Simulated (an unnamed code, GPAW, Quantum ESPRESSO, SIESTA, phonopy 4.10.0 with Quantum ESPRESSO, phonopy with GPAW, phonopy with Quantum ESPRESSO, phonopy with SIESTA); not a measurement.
**HgBr (Kuzminite): zone-centre modes from displaced atoms**

Aim: the zone-centre modes of HgBr (Kuzminite) from the forces on displaced atoms, in more than one program.

Calculated with Quantum ESPRESSO 7.5; DFT LDA, plane waves, GBRV ultrasoft pseudopotentials (first level).

The database entry behind the starting cell is an old determination (1926), so it need not match the best structure at ambient conditions.

## 1. Set-up

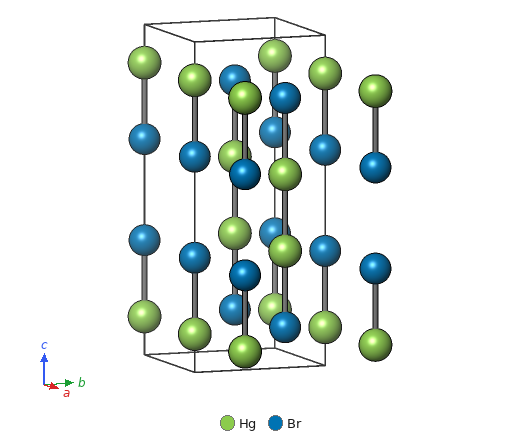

The starting structure, seen slightly off an axis (mercury green, bromine blue). 2×1×1 cells are drawn. This picture shows the conventional cell, with its axes. Some periodic images of atoms are drawn too.

## 2. A first look

A cheap run with smearing and empty bands tells whether the crystal has a gap, which sets the smearing width and the k meshes later on.

This step: DFT LDA, scalar-relativistic, plane waves, PAW; PAW set soft_1 (unnamed code).

input.yaml

```yaml
crystal:
  lattice:
    - [-2.33, 2.33, 5.56]
    - [2.33, -2.33, 5.56]
    - [2.33, 2.33, -5.56]
  atoms:
    - { symbol: Hg, position: [0.116, 0.116, 0.0] }
    - { symbol: Hg, position: [0.884, 0.884, 0.0] }
    - { symbol: Br, position: [0.347, 0.347, 0.0] }
    - { symbol: Br, position: [0.653, 0.653, 0.0] }
kpoints:
  mp_grid: { grid: [6, 6, 6] }
hamiltonian:
  xc: lda
  pseudopotentials: { kind: paw, paw: { folder: soft_1 }, xc_functional: pbe }
scf:
  occupations: { method: gaussian, width: 0.1 }
output:
  forces: true
  stress: true
  eigenvalues: true
```

On the command line:

```console
> dft run input.yaml --threads 4 --pin off --max-ram 9216MiB --backend cpu --events-out ev --progress --plain --runs-dir out
```

Numbers of over 12 decimals in the logs are rounded to 6 here.

What it wrote:

```text
Engine: dft, aarch64-unknown-linux-gnu
Pseudopotentials: kind: paw
Pseudopotential: Hg, paw, valence charge 20, recommended cutoff 420 eV (normal), soft_1/Hg.paw
Pseudopotential: Br, paw, valence charge 7, recommended cutoff 420 eV (normal), soft_1/Br.paw
Functional definition: SPW92
  exchange = slater_x
  correlation = pw_c
Crystal: 4 atoms, lattice volume = 120.739 Å³
Basis set: ecut = 420 eV, 2339 PW (Γ)
Bands: 33, of which v1, the nominal top of the filled ones, is band 27 counted from 1 (26 counted from 0)
Symmetry: 16 space group operations
Space group: I4/mmm (ITA 139), of the structure as read, at distance tolerance 4.9e-5 Å
k-points: 30 of 216
Non-local potential: Hg, projectors of the file, l = 0: 3, l = 1: 2, l = 2: 2, l = 3: 1
Non-local potential: Br, projectors of the file, l = 0: 2, l = 1: 2, l = 2: 2
PAW form: soft (Blöchl's): semilocal exchange-correlation on the pseudo side does not see the compensation charge
[...]
E_smearing   = -0.000000  (= −TS)
  E_closure    = -0.000000  (closes the sum)
  Σ components = -32437.232999   (vs F -32437.232999, Δ=0.00e0)
--- Forces (eV/Å), atoms counted from 1 ---
  atom   1  Hg     0.00000000     0.00000000     0.04204382
  atom   2  Hg     0.00000000     0.00000000    -0.04204382
  atom   3  Br     0.00000000     0.00000000    -0.19557916
  atom   4  Br     0.00000000    -0.00000000     0.19557916
  max |Σ_I F_I| component: 5.55e-17 eV/Å
--- Stress (GPa, compression-positive) ---
       -1.845893       0.000000       0.000000
        0.000000      -1.845893      -0.000000
       -0.000000      -0.000000      -3.033352
  P = ⅓ Tr σ = -2.2417 GPa (-22.417 kbar)
--- Band table (eV; the first three rows and the last of 30) ---
  k-point 0: bands = [... 23 lower, 3.9969, 3.9969, 4.4125, 4.4125, 8.6645, 11.3720, 11.3720, 12.2668]
  k-point 1: bands = [... 23 lower, 3.8405, 4.3184, 4.7658, 5.1277, 8.8335, 9.8665, 10.7340, 12.6804]
  k-point 2: bands = [... 23 lower, 3.5268, 4.0749, 4.4312, 5.0582, 8.8953, 10.3223, 10.6043, 12.0005]
  k-point 29: bands = [... 23 lower, 3.4628, 4.7260, 4.7260, 4.8049, 8.0595, 11.0155, 12.0056, 12.7039]
[key lines of the parts left out:]
SCF converged after 8 iterations
Free energy (F): -32437.232999 eV
Fermi energy:    6.545850 eV
```

The job ended after 3.9 s (4 threads of Arm Neoverse V1, shared host; peak memory 0.44 GiB).

Numbers from this step:

```yaml
pressure: -2.242 GPa
gap_on_the_k_mesh: 1.806 eV
volume_per_atom: 30.18 Å³
```

A gap of 1.8 eV opens on this mesh, so the crystal is taken as an insulator; the start stands at -2.2 GPa.

## 3. The level's own cell, Quantum ESPRESSO LDA

A level has its own equilibrium cell, which is sought here; levels that aren't relaxed below take the first one's cell. Plane waves with GBRV ultrasoft potentials: the basis doesn't move with the atoms and converges with the cutoff.

This step: DFT LDA, plane waves, GBRV ultrasoft pseudopotentials (Quantum ESPRESSO 7.5).

relax.py

```python
import os
import numpy as np
from ase.io import read, write
from ase.calculators.espresso import Espresso, EspressoProfile
from ase.constraints import FixSymmetry
from ase.optimize import BFGS
from ase.filters import FrechetCellFilter

def calculator(label):
    return Espresso(profile=EspressoProfile(command='mpirun -n 4 pw.x -nk 4', pseudo_dir=os.path.abspath('pseudo')), directory=label,
                    pseudopotentials={'Hg': 'Hg.upf', 'Br': 'Br.upf'}, kpts=(8, 8, 8),
                    input_data=dict(ecutwfc=54.0, ecutrho=324.0, occupations='smearing', smearing='gaussian', degauss=0.002, conv_thr=1e-10,
                                    mixing_beta=0.7, electron_maxstep=200, tprnfor=True, tstress=True, disk_io='none'))

atoms = read('POSCAR')
atoms.set_constraint(FixSymmetry(atoms, symprec=1e-3))
atoms.calc = calculator('relax')
opt = BFGS(FrechetCellFilter(atoms), trajectory='relax.traj')
if not opt.run(fmax=0.002, steps=80):
    raise RuntimeError('relaxation not converged')
print('cell', atoms.cell.cellpar().round(4), 'volume per atom', round(atoms.get_volume() / len(atoms), 4))
```

POSCAR

```
Hg Br
 1.0000000000000000
    -2.3300000000000001    2.3300000000000001    5.5599999999999996
     2.3300000000000001   -2.3300000000000001    5.5599999999999996
     2.3300000000000001    2.3300000000000001   -5.5599999999999996
 Hg  Br 
   2   2
Direct
  0.1160000000000000  0.1160000000000000  0.0000000000000000
  0.8840000000000000  0.8840000000000000  0.0000000000000000
  0.3470000000000000  0.3470000000000000  0.0000000000000000
  0.6530000000000000  0.6530000000000001  0.0000000000000000
```

On the command line:

```console
> python relax.py
```

What it wrote:

```text
[banners, grids, parts of the stress and lines that vanish by symmetry left out]
[clock times left out]
Step          Energy          fmax
BFGS:    0    -4193.966628        0.554868
BFGS:    1    -4193.974588        0.459504
BFGS:    2    -4193.998764        0.222991
BFGS:    3    -4194.001520        0.204677
[...]
BFGS:   13    -4194.033034        0.004719
BFGS:   14    -4194.033037        0.000360
cell [  6.3758   6.3758   6.3758 139.0532 139.0532  59.2937] volume per atom 27.5575
```

Step by step:

```csv
step,energy less that of the first step (eV),largest force (eV/Å),volume (Å³)
1,0.0000,0.1710,120.74
2,-0.0080,0.1233,120.20
3,-0.0321,0.2134,116.46
4,-0.0349,0.1831,116.30
5,-0.0586,0.2815,112.21
6,-0.0616,0.2238,111.01
7,-0.0636,0.0817,110.24
8,-0.0641,0.0542,110.28
9,-0.0643,0.0486,110.35
10,-0.0647,0.0797,110.44
11,-0.0654,0.0989,110.50
12,-0.0661,0.0782,110.45
13,-0.0664,0.0301,110.32
14,-0.0664,0.0047,110.25
15,-0.0664,0.0004,110.23
```

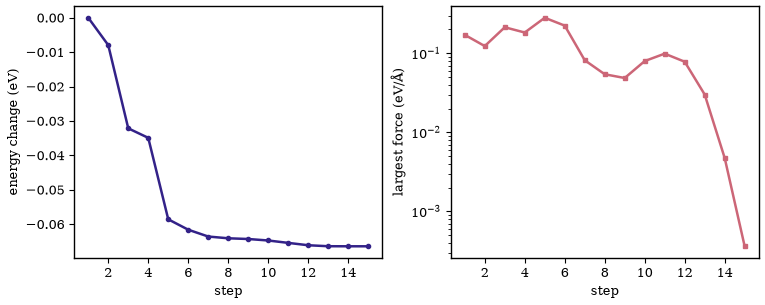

Energy and largest force along the relaxation.

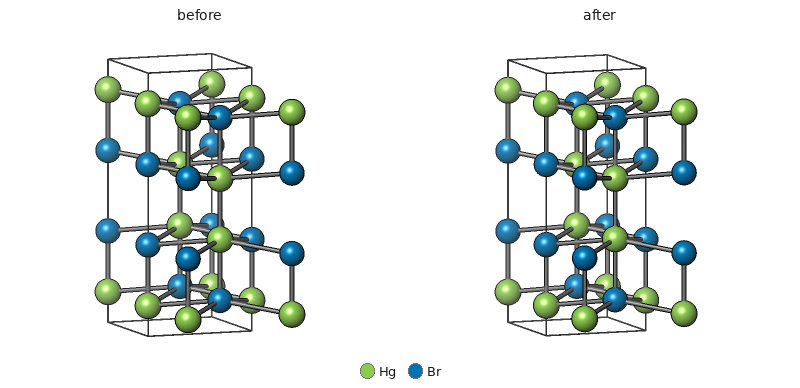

Before and after, at one scale.

```csv
"conventional cell, symmetrised",before,after,change
a (Å),4.660,4.460,-4.3 %
b (Å),4.660,4.460,-4.3 %
c (Å),11.120,11.082,-0.3 %
volume (Å³/atom),30.18,27.56,-8.7 %
```

Final coordinates:

```cif
data_structure
_symmetry_space_group_name_H-M 'P 1'
_symmetry_Int_Tables_number 1
_cell_length_a 6.3758
_cell_length_b 6.3758
_cell_length_c 6.3758
_cell_angle_alpha 139.053
_cell_angle_beta 139.053
_cell_angle_gamma 59.294
_cell_volume 110.23
loop_
_atom_site_label
_atom_site_type_symbol
_atom_site_fract_x
_atom_site_fract_y
_atom_site_fract_z
_atom_site_occupancy
Hg1 Hg 0.11545 0.11545 0.00000 1
Hg2 Hg 0.88455 0.88455 0.00000 1
Br3 Br 0.34696 0.34696 0.00000 1
Br4 Br 0.65304 0.65304 0.00000 1
```

Worked out from the results:

```
volume per atom : 27.56 Å³
```

The cutoff is raised for this step, since the stress converges more slowly than the forces and a low one would shrink the cell.

## 4. Displaced cells, Quantum ESPRESSO LDA (own cell)

At the zone centre all cells move alike, so single atoms of the unit cell are moved, by 0.02 Å along the few directions that symmetry leaves unlike.

forces.py

```python
import os
import numpy as np
from ase.io import read, write
from ase.calculators.espresso import Espresso, EspressoProfile
from glob import glob

def calculator(label):
    return Espresso(profile=EspressoProfile(command='mpirun -n 4 pw.x -nk 4', pseudo_dir=os.path.abspath('pseudo')), directory=label,
                    pseudopotentials={'Hg': 'Hg.upf', 'Br': 'Br.upf'}, kpts=(8, 8, 8),
                    input_data=dict(ecutwfc=40.0, ecutrho=240.0, occupations='smearing', smearing='gaussian', degauss=0.002, conv_thr=1e-10,
                                    mixing_beta=0.7, electron_maxstep=200, tprnfor=True, tstress=False, disk_io='none'))

forces = []
for name in sorted(glob('POSCAR-*')):
    atoms = read(name, format='vasp')
    atoms.calc = calculator(name.replace('POSCAR', 'disp'))
    forces.append(atoms.get_forces())
    print(name, 'energy', round(atoms.get_potential_energy(), 6), 'eV  largest force', round(float(abs(forces[-1]).max()), 5), 'eV/A', flush=True)
np.save('forces.npy', np.array(forces))
```

POSCAR

```
Hg Br
 1.0000000000000000
    -2.2300792999999985    2.2300793000000017    5.5411490000000008
     2.2300793000000017   -2.2300793000000003    5.5411490000000008
     2.2300793000000017    2.2300793000000030   -5.5411489999999990
 Hg  Br 
   2   2
Direct
  0.1154515000000000  0.1154515000000000 -0.0000000000000000
  0.8845484999999998  0.8845484999999998  0.0000000000000000
  0.3469603999999999  0.3469604000000000  0.0000000000000000
  0.6530396000000001  0.6530396000000001 -0.0000000000000000
```

displace.py

```python
import phonopy
from phonopy.interface.calculator import read_crystal_structure, write_supercells_with_displacements

cell, info = read_crystal_structure('POSCAR', interface_mode='vasp')
ph = phonopy.Phonopy(cell, supercell_matrix=[1, 1, 1], primitive_matrix='P')
ph.generate_displacements(distance=0.02)
write_supercells_with_displacements('vasp', ph.supercell, ph.supercells_with_displacements)
ph.save('phonopy_disp.yaml')
print(len(ph.supercells_with_displacements), 'displaced supercells of', len(ph.supercell), 'atoms')
```

On the command line:

```console
> python displace.py
> python forces.py
```

What it wrote:

```text
POSCAR-001 energy -4194.022932 eV  largest force 0.27402 eV/A
POSCAR-002 energy -4194.022902 eV  largest force 0.27879 eV/A
POSCAR-003 energy -4194.024361 eV  largest force 0.10441 eV/A
POSCAR-004 energy -4194.024281 eV  largest force 0.11374 eV/A
```

The largest force components lie between 0.10 and 0.28 eV/Å. The forces are taken at 40 Ry, well under the cutoff of the relaxation, so they carry a larger basis error.

## 5. From forces to phonons, Quantum ESPRESSO LDA (own cell)

Forces over shifts give the constants, symmetry fills in the rest, and the drift of the forces is removed so that the acoustic modes vanish at Γ.

phonons.py

```python
import numpy as np
import phonopy

ph = phonopy.load('phonopy_disp.yaml', produce_fc=False, is_nac=False)
f = np.load('forces.npy')
ph.forces = f - f.mean(axis=1, keepdims=True)
ph.produce_force_constants()
ph.symmetrize_force_constants()
ph.run_qpoints([[0, 0, 0]])
print('THz', np.round(ph.qpoints.frequencies[0], 3))
ph.set_irreps([0, 0, 0], degeneracy_tolerance=0.05)
ph.show_irreps()
```

On the command line:

```console
> python phonons.py
```

What it wrote:

```text
THz [-0.     0.     0.     1.026  1.026  1.62   1.62   2.9    2.9    3.855
  4.678  6.355]

-------------------------------
  Irreducible representations
-------------------------------
q-point: [0. 0. 0.]
Point group: 4/mmm
Point group at q-point: 4/mmm

Original rotation matrices:

     1         2         3         4         5         6
 --------  --------  --------  --------  --------  --------
  1  0  0  -1  0  0   0  1  0   0 -1  0   0  1 -1   0 -1  1
  0  1  0   0 -1  0   0  1 -1   0 -1  1   1  0 -1  -1  0  1
  0  0  1   0  0 -1  -1  1  0   1 -1  0   0  0 -1   0  0  1

     7         8         9        10        11        12
 --------  --------  --------  --------  --------  --------
  1  0 -1  -1  0  1  -1  0  0   1  0  0   0 -1  0   0  1  0
  1  0  0  -1  0  0  -1  0  1   1  0 -1  -1  0  0   1  0  0
  1 -1  0  -1  1  0  -1  1  0   1 -1  0   0  0 -1   0  0  1

    13        14        15        16
 --------  --------  --------  --------
  0 -1  1   0  1 -1  -1  0  1   1  0 -1
  0 -1  0   0  1  0   0 -1  1   0  1 -1
  1 -1  0  -1  1  0   0  0  1   0  0 -1

Transformation matrix:

-0.500  0.500  0.500
 0.500 -0.500  0.500
 0.500  0.500 -0.500

Rotation matrices after transformation matrix:

     E         i        C4        S4        C2        sgh
 --------  --------  --------  --------  --------  --------
  1  0  0  -1  0  0   0 -1  0   0  1  0  -1  0  0   1  0  0
  0  1  0   0 -1  0   1  0  0  -1  0  0   0 -1  0   0  1  0
  0  0  1   0  0 -1   0  0  1   0  0 -1   0  0  1   0  0 -1

    C4        S4        C2'       sgv      C2''       sgd
 --------  --------  --------  --------  --------  --------
  0  1  0   0 -1  0   1  0  0  -1  0  0   0 -1  0   0  1  0
 -1  0  0   1  0  0   0 -1  0   0  1  0  -1  0  0   1  0  0
  0  0  1   0  0 -1   0  0 -1   0  0  1   0  0 -1   0  0  1

    C2'       sgv      C2''       sgd
 --------  --------  --------  --------
 -1  0  0   1  0  0   0  1  0   0 -1  0
  0  1  0   0 -1  0   1  0  0  -1  0  0
  0  0 -1   0  0  1   0  0 -1   0  0  1

Character table:

  1 (  -0.000): Not found. Try adjusting tolerance value in IRREPS.
    ( 3,   0.0) ( 3, 180.0) ( 1,   0.0) ( 1, 180.0) ( 1, 180.0) ( 1,   0.0)
    ( 1,   0.0) ( 1, 180.0) ( 1, 180.0) ( 1,   0.0) ( 1, 180.0) ( 1,   0.0)
    ( 1, 180.0) ( 1,   0.0) ( 1, 180.0) ( 1,   0.0)

  4 (   1.026): Eg
    ( 2,   0.0) ( 2,   0.0) ( 0,   0.0) ( 0,   0.0) ( 2, 180.0) ( 2, 180.0)
    ( 0,   0.0) ( 0,   0.0) ( 0,   0.0) ( 0,   0.0) ( 0,   0.0) ( 0,   0.0)
    ( 0,   0.0) ( 0,   0.0) ( 0,   0.0) ( 0,   0.0)

  6 (   1.620): Eu
    ( 2,   0.0) ( 2, 180.0) ( 0,   0.0) ( 0,   0.0) ( 2, 180.0) ( 2,   0.0)
    ( 0,   0.0) ( 0,   0.0) ( 0,   0.0) ( 0,   0.0) ( 0,   0.0) ( 0,   0.0)
    ( 0,   0.0) ( 0,   0.0) ( 0,   0.0) ( 0,   0.0)

  8 (   2.900): Eg
    ( 2,   0.0) ( 2,   0.0) ( 0,   0.0) ( 0,   0.0) ( 2, 180.0) ( 2, 180.0)
    ( 0,   0.0) ( 0,   0.0) ( 0,   0.0) ( 0,   0.0) ( 0,   0.0) ( 0,   0.0)
    ( 0,   0.0) ( 0,   0.0) ( 0,   0.0) ( 0,   0.0)

 10 (   3.855): A1g
    ( 1,   0.0) ( 1,   0.0) ( 1,   0.0) ( 1,   0.0) ( 1,   0.0) ( 1,   0.0)
    ( 1,   0.0) ( 1,   0.0) ( 1,   0.0) ( 1,   0.0) ( 1,   0.0) ( 1,   0.0)
    ( 1,   0.0) ( 1,   0.0) ( 1,   0.0) ( 1,   0.0)

 11 (   4.678): A2u
    ( 1,   0.0) ( 1, 180.0) ( 1,   0.0) ( 1, 180.0) ( 1,   0.0) ( 1, 180.0)
    ( 1,   0.0) ( 1, 180.0) ( 1, 180.0) ( 1,   0.0) ( 1, 180.0) ( 1,   0.0)
    ( 1, 180.0) ( 1,   0.0) ( 1, 180.0) ( 1,   0.0)

 12 (   6.355): A1g
    ( 1,   0.0) ( 1,   0.0) ( 1,   0.0) ( 1,   0.0) ( 1,   0.0) ( 1,   0.0)
    ( 1,   0.0) ( 1,   0.0) ( 1,   0.0) ( 1,   0.0) ( 1,   0.0) ( 1,   0.0)
    ( 1,   0.0) ( 1,   0.0) ( 1,   0.0) ( 1,   0.0)
```

Worked out from the results:

```
highest optical zone-centre mode (no LO-TO term) : 212.0 cm⁻¹
lowest optical zone-centre mode                  : 34.23 cm⁻¹
```

No LO-TO term; unit eigenvectors of the mass-weighted matrix. Modes at Γ, with each element's share of the kinetic energy:

```csv
mode,frequency (cm⁻¹),Hg %,Br %
1,0.0,72,28
2,0.0,72,28
3,0.0,72,28
4,34.2,100,0
5,34.2,100,0
6,54.0,28,72
7,54.0,28,72
8,96.7,0,100
9,96.7,0,100
10,128.6,31,69
11,156.0,28,72
12,212.0,69,31
```

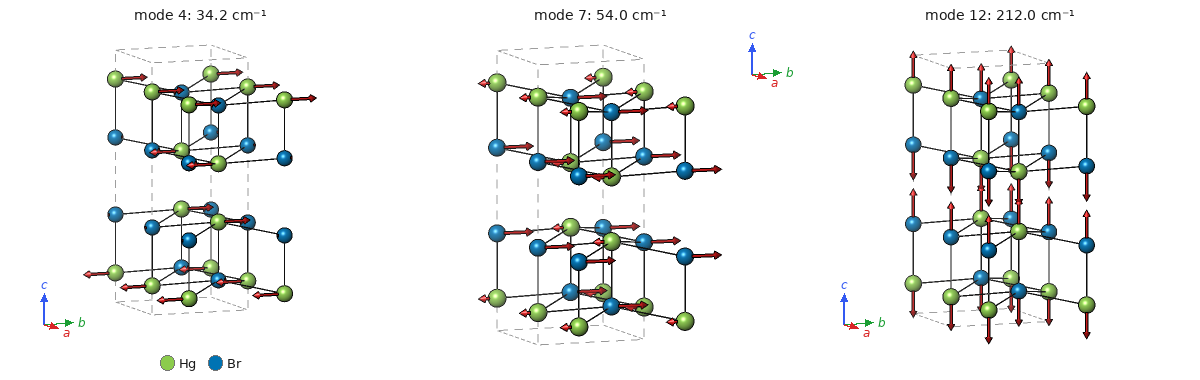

Displacement patterns of modes 4, 7 and 12 at Γ; arrows are exaggerated. 2×1×1 conventional cells are drawn. Some periodic images of atoms are drawn too.

The lowest optical mode at Γ lies at 34 cm⁻¹.

## 6. The level's own cell, GPAW LDA

A level has its own equilibrium cell, which is sought here; levels that aren't relaxed below take the first one's cell. Plane waves don't move with the atoms and converge with the cutoff; the PAW setups add fixed atomic parts.

This step: DFT LDA, scalar-relativistic, plane waves, GPAW PAW setups (GPAW 26.7.0).

relax.py

```python
import os
import numpy as np
from ase.io import read, write
from gpaw import GPAW, PW, FermiDirac
from ase.constraints import FixSymmetry
from ase.optimize import BFGS
from ase.filters import FrechetCellFilter

def calculator(label):
    return GPAW(mode=PW(650), xc='LDA', kpts={'size': (8, 8, 8), 'gamma': True}, occupations=FermiDirac(0.01),
                convergence={'forces': 1e-4, 'density': 1e-7}, maxiter=200, txt=label + '.txt')

atoms = read('POSCAR')
atoms.set_constraint(FixSymmetry(atoms, symprec=1e-3))
atoms.calc = calculator('relax')
opt = BFGS(FrechetCellFilter(atoms), trajectory='relax.traj')
if not opt.run(fmax=0.002, steps=80):
    raise RuntimeError('relaxation not converged')
print('cell', atoms.cell.cellpar().round(4), 'volume per atom', round(atoms.get_volume() / len(atoms), 4))
```

POSCAR is that of step 4.

On the command line:

```console
> mpirun -n 4 gpaw python relax.py
```

What it wrote:

```text
[clock times left out]
Step          Energy          fmax
BFGS:    0       -9.277969        0.147331
BFGS:    1       -9.278323        0.122755
BFGS:    2       -9.279111        0.017205
BFGS:    3       -9.279135        0.016896
BFGS:    4       -9.279228        0.023840
BFGS:    5       -9.279275        0.022590
[...]
BFGS:   12       -9.279399        0.009182
BFGS:   13       -9.279396        0.005381
BFGS:   14       -9.279396        0.001238
cell [  6.4021   6.4021   6.4021 139.2602 139.2602  58.9783] volume per atom 27.6732
cell [  6.4021   6.4021   6.4021 139.2602 139.2602  58.9783] volume per atom 27.6732
cell [  6.4021   6.4021   6.4021 139.2602 139.2602  58.9783] volume per atom 27.6732
cell [  6.4021   6.4021   6.4021 139.2602 139.2602  58.9783] volume per atom 27.6732
```

Relaxation path:

```csv
step,energy less that of the first step (eV),largest force (eV/Å),volume (Å³)
1,0.0000,0.0376,110.23
2,-0.0004,0.0283,110.30
3,-0.0011,0.0172,110.65
4,-0.0012,0.0168,110.67
5,-0.0013,0.0237,110.75
6,-0.0013,0.0225,110.78
7,-0.0014,0.0255,110.83
8,-0.0014,0.0157,110.85
9,-0.0014,0.0031,110.85
10,-0.0014,0.0023,110.84
11,-0.0014,0.0050,110.83
12,-0.0014,0.0084,110.79
13,-0.0014,0.0091,110.74
14,-0.0014,0.0054,110.70
15,-0.0014,0.0012,110.69
```

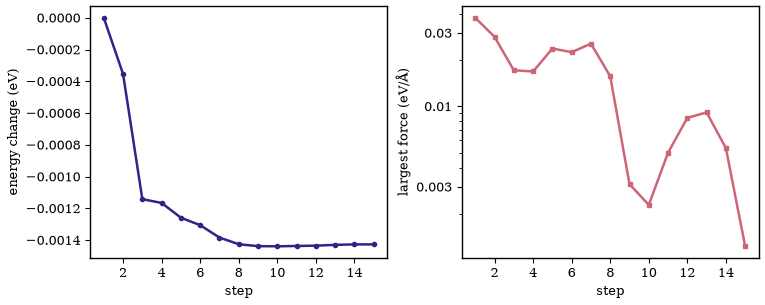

Energy and largest force along the relaxation.

```csv
"conventional cell, symmetrised",before,after,change
a (Å),4.460,4.457,-0.1 %
b (Å),4.460,4.457,-0.1 %
c (Å),11.082,11.145,+0.6 %
volume (Å³/atom),27.56,27.67,+0.4 %
```

The relaxed structure:

```cif
data_structure
_symmetry_space_group_name_H-M 'P 1'
_symmetry_Int_Tables_number 1
_cell_length_a 6.4021
_cell_length_b 6.4021
_cell_length_c 6.4021
_cell_angle_alpha 139.260
_cell_angle_beta 139.260
_cell_angle_gamma 58.978
_cell_volume 110.69
loop_
_atom_site_label
_atom_site_type_symbol
_atom_site_fract_x
_atom_site_fract_y
_atom_site_fract_z
_atom_site_occupancy
Hg1 Hg 0.11520 0.11520 0.00000 1
Hg2 Hg 0.88480 0.88480 0.00000 1
Br3 Br 0.34641 0.34641 0.00000 1
Br4 Br 0.65359 0.65359 0.00000 1
```

Worked out from the results:

- volume per atom: 27.67 Å³

Its volume is 0.4 % above that of the first level. The cutoff is raised for this step, since the stress converges more slowly than the forces and a low one would shrink the cell.

[end of part 1 of 2]

[Host names and launcher messages were left out of these logs when they were recorded.]

[Logs are printed without paths, hosts, clocks, repeated set-up lines and the standing remarks that a program may print on its own settings, such as how far it seeks lower states.]

[Hosts, paths, dates, database ids (printed as entryN), source tags and the programs' standing remarks are cut or masked in the printed files.]
